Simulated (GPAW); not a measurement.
BeS

```yaml
crystal:
  lattice:
    - [4.85000, 0.00000, 0.00000]
    - [0.00000, 0.00000, -4.85000]
    - [0.00000, 4.85000, 0.00000]
  atoms:
    - { symbol: S, position: [0.25000, 0.75000, 0.25000] }
    - { symbol: S, position: [0.75000, 0.75000, 0.75000] }
    - { symbol: S, position: [0.75000, 0.25000, 0.25000] }
    - { symbol: S, position: [0.25000, 0.25000, 0.75000] }
    - { symbol: Be, position: [0.50000, 0.50000, 0.00000] }
    - { symbol: Be, position: [0.00000, 0.50000, 0.50000] }
    - { symbol: Be, position: [0.00000, 0.00000, 0.00000] }
    - { symbol: Be, position: [0.50000, 0.00000, 0.50000] }
```

Space group F-43m; computed pressure about 2 GPa in this cell.

Level of theory: GPAW, GPAW Kohn-Sham DFT of a periodic cell, PBE, GPAW PAW data sets (gpaw-data 1.2.1).

The density is the valence pseudo-density of a PAW calculation; it isn't the true density close to the nuclei.

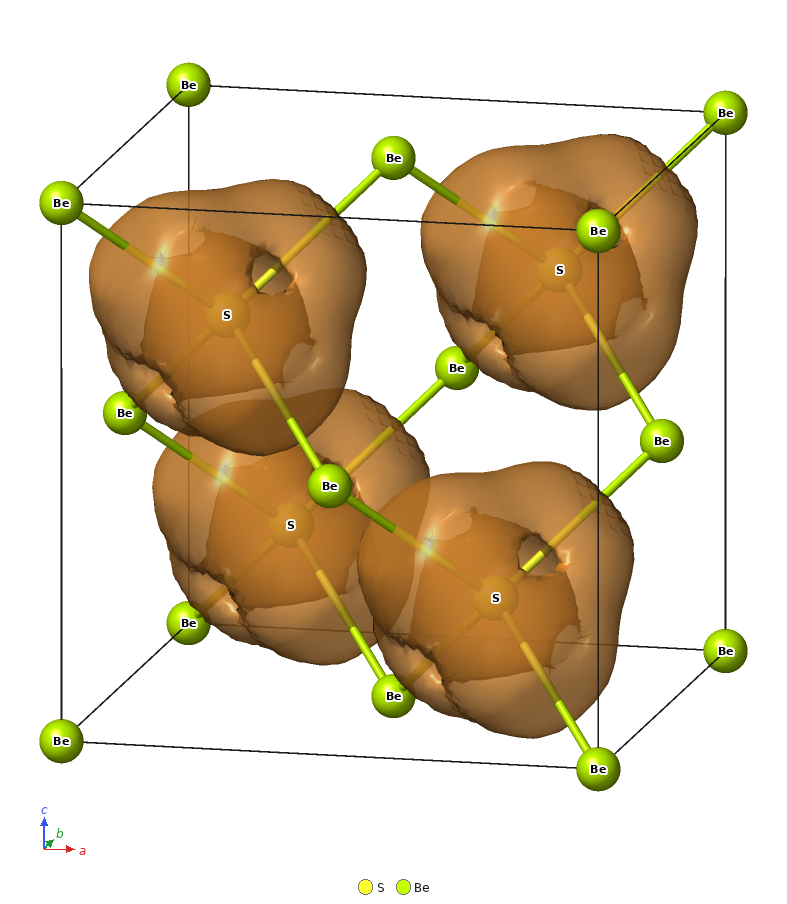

Figure 1. Isosurface of the electron localisation function at 0.75 (orange), seen slightly off an axis. Only the valence region is drawn (cores and ρ < 0.01 e/Å³ removed). Sticks mark near contacts.

> Where are the electrons localised?

The ELF exceeds this value in four regions wrapped around S (the valence shell of each), counted in one cell of 8 atoms. Regions shared between cells count once. Along the contacts the grid gives the following. Be–S (2.10 Å): the ELF peaks at about 0.95 between the atoms; a polar covalent bond.

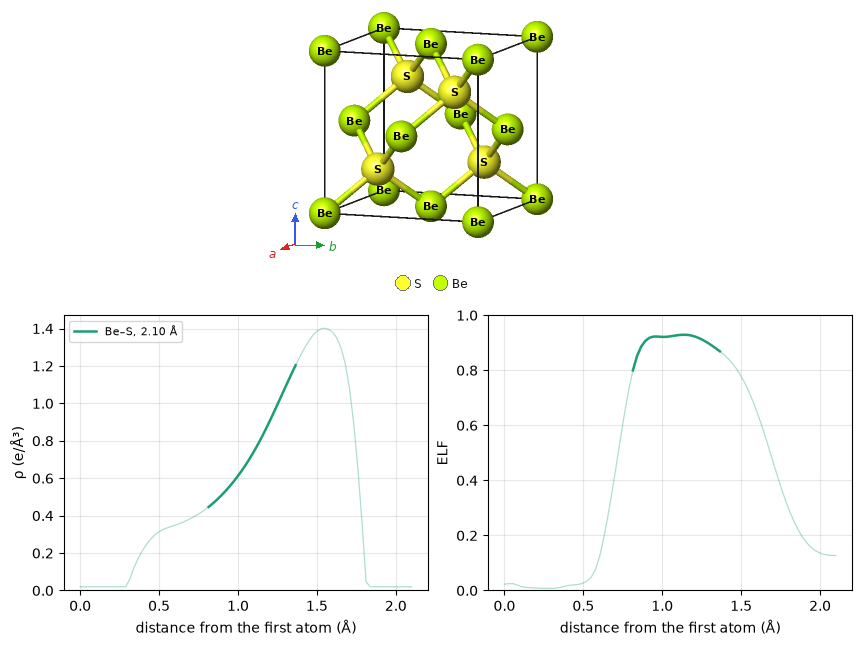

Figure 2. Valence electron density and electron localisation function along straight lines between neighbouring atoms. Thin, pale parts lie inside the atomic spheres. The structure is drawn too.

> What can be read from the curves?

Be–S (2.10 Å): the density is about 0.67 e/Å³ at the midpoint; the ELF peaks at about 0.95 between the atoms (a polar covalent bond).

> Does the calculation give a band gap?

It is gapped, with a Kohn–Sham gap of 3.1 eV on the k-point mesh (the band edges may lie off the mesh, which would make the gap smaller).

Cost: the GPAW run behind this (2 atoms in its input) took 6 s on one thread of Arm Neoverse V1. The host was shared, so the time is rough.
